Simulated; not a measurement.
# Single-point calculation, with input and output: C4H9Cl3Sn (charge −2)

- system: C4H9Cl3Sn, charge −2
- method: RKS revPBE/def2-TZVP

Some settings of this run were made unusual or wrong on purpose. The geometry comes from this level: PBE0-D4/def2-TZVP. Figures and captions count atoms from 1; the log counts them from 0 in places.

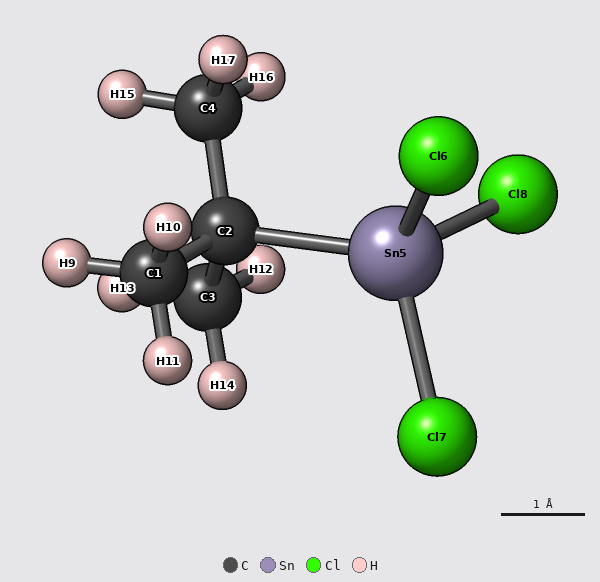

*The input geometry (ball-and-stick view, seen at a tilt; atoms are numbered from 1 in the order of the input). Sticks mark near contacts.*

Bond lengths as drawn: Cl–Sn 2.32 Å, C–C 1.52 Å, C–H 1.09 to 1.10 Å and C–Sn 2.17 Å.

### Input file
```yaml
crystal:
  periodic: [false, false, false]
  atoms:
    - {symbol: C, position_ang: [1.375741, 0.835443, 0.201613]}
    - {symbol: C, position_ang: [0.161846, -0.079557, 0.209105]}
    - {symbol: C, position_ang: [0.548960, -1.525917, -0.053494]}
    - {symbol: C, position_ang: [-0.638239, 0.061839, 1.493860]}
    - {symbol: Sn, position_ang: [-1.122750, 0.546430, -1.418892]}
    - {symbol: Cl, position_ang: [-1.832207, 2.742505, -1.181605]}
    - {symbol: Cl, position_ang: [-0.058071, 0.411943, -3.475788]}
    - {symbol: Cl, position_ang: [-3.036535, -0.755467, -1.576248]}
    - {symbol: H, position_ang: [2.047259, 0.541787, 1.017590]}
    - {symbol: H, position_ang: [1.103244, 1.881660, 0.360084]}
    - {symbol: H, position_ang: [1.939945, 0.762741, -0.731289]}
    - {symbol: H, position_ang: [-0.321179, -2.186266, -0.080094]}
    - {symbol: H, position_ang: [1.201722, -1.871993, 0.757134]}
    - {symbol: H, position_ang: [1.098912, -1.640850, -0.990662]}
    - {symbol: H, position_ang: [-0.011576, -0.248515, 2.338827]}
    - {symbol: H, position_ang: [-1.529308, -0.570570, 1.495324]}
    - {symbol: H, position_ang: [-0.946864, 1.094283, 1.674733]}
basis:
  gaussian: {orbitals: def2-TZVP, fitting: {mean_field: def2-universal-jkfit}, nuclear_model: gaussian}
total_charge: -2
hamiltonian: {xc: {name: revPBE}}
scf: {lower_state_search: off}
output: {forces: true}
```

Launched with:
```bash
dft run in.yaml --threads 4 --pin off --events-out ev --progress --plain --max-ram 66560MiB --backend cuda --devices 0, --max-vram 37GiB
```

### The program's output
```
Functional definition: revPBE
  name "revPBE"
  cite "Zhang & Yang, Phys. Rev. Lett. 80, 890 (1998) doi:10.1103/PhysRevLett.80.890"
  cite "Perdew, Burke & Ernzerhof, Phys. Rev. Lett. 77, 3865 (1996) doi:10.1103/PhysRevLett.77.3865"
  parameter kappa = 1.245
  parameter beta = 0.06672455060314922
  exchange = pbe_x(kappa = kappa, mu = beta*pi^2/3)
  correlation = pbe_c(beta = beta)
these checks for a lower state are left out or cut short: stability, starts, cluster_reference, orbital_swaps, neighbouring_geometries, increment
1064 factors; integrals over basis functions are off by at most 4.3e-1 eV
mean field evaluation 1: about -47680.1330 eV, gradient 6.3e1 eV
mean field evaluation 2: about -47652.7021 eV, gradient 1.2e2 eV
mean field evaluation 4: about -47689.6660 eV, gradient 1.2e1 eV
mean field evaluation 8: about -47689.9679 eV, gradient 1.3e-1 eV
mean field evaluation 16: about -47689.9780 eV, gradient 7.0e-4 eV
mean field -47689.97799396 eV, -1752.5743658501 hartree, gradient 8.6e-6 eV, S^2 0.000000; 0 other end points of the search recorded, 0 dependent functions left out
the calculation of the forces begins
reference -47689.97806099 eV, -1752.5743683133 hartree; 54, 54 occupied and 285, 285 virtual orbitals, 1064 factors
Total energy: -47689.97806099 eV, -1752.5743683133 hartree
Atom 0 at     1.375741     0.835443     0.201613 Å, force    -0.511609    -0.657554     0.280782 eV/Å
Atom 1 at     0.161846    -0.079557     0.209105 Å, force     1.590101    -0.774974     2.013266 eV/Å
Atom 2 at     0.548960    -1.525917    -0.053494 Å, force    -0.015296     0.764023     0.434877 eV/Å
Atom 3 at    -0.638239     0.061839     1.493860 Å, force     0.700172    -0.190907    -0.496070 eV/Å
Atom 4 at    -1.122750     0.546430    -1.418892 Å, force     0.190252    -0.093068     0.243000 eV/Å
Atom 5 at    -1.832207     2.742505    -1.181605 Å, force    -1.393680     4.949300     0.855130 eV/Å
Atom 6 at    -0.058071     0.411943    -3.475788 Å, force     2.698282    -0.428893    -4.435780 eV/Å
Atom 7 at    -3.036535    -0.755467    -1.576248 Å, force    -4.173126    -3.122599    -0.055117 eV/Å
Atom 8 at     2.047259     0.541787     1.017590 Å, force     0.764425    -0.034490     0.622601 eV/Å
Atom 9 at     1.103244     1.881660     0.360084 Å, force    -0.131764     0.423442    -0.010785 eV/Å
Atom 10 at     1.939945     0.762741    -0.731289 Å, force     0.172973     0.016188    -0.407258 eV/Å
Atom 11 at    -0.321179    -2.186266    -0.080094 Å, force    -0.363328    -0.239563    -0.082440 eV/Å
Atom 12 at     1.201722    -1.871993     0.757134 Å, force     0.579634    -0.564155     0.565000 eV/Å
Atom 13 at     1.098912    -1.640850    -0.990662 Å, force     0.153137    -0.041117    -0.414229 eV/Å
Atom 14 at    -0.011576    -0.248515     2.338827 Å, force     0.312975    -0.208337     0.911806 eV/Å
Atom 15 at    -1.529308    -0.570570     1.495324 Å, force    -0.392856    -0.201457    -0.045206 eV/Å
Atom 16 at    -0.946864     1.094283     1.674733 Å, force    -0.180292     0.404161     0.020421 eV/Å
Dipole moment:     0.387460    -0.188775     0.490776 e Å
Checks for a lower state left out: stability, starts, cluster_reference, orbital_swaps, neighbouring_geometries, increment
```

### What the run reported

```tsv
quantity	value
outcome	converged
total energy	−47689.9781 eV
largest force (length of the vector)	5.212 eV/Å
hardware	4 CPU threads and a GPU, shared host
wall time	2.7 s (CPU time 3.8 s)
peak memory	1.1 GiB
```

The input was spoiled on purpose: charge. The run converged all the same; its numbers are those of the faulty input and shouldn't be used.

Hardware: one NVIDIA H100 GPU, with 4 threads of AMD EPYC 7R13. The machine and GPU were shared, and the program was a development build.
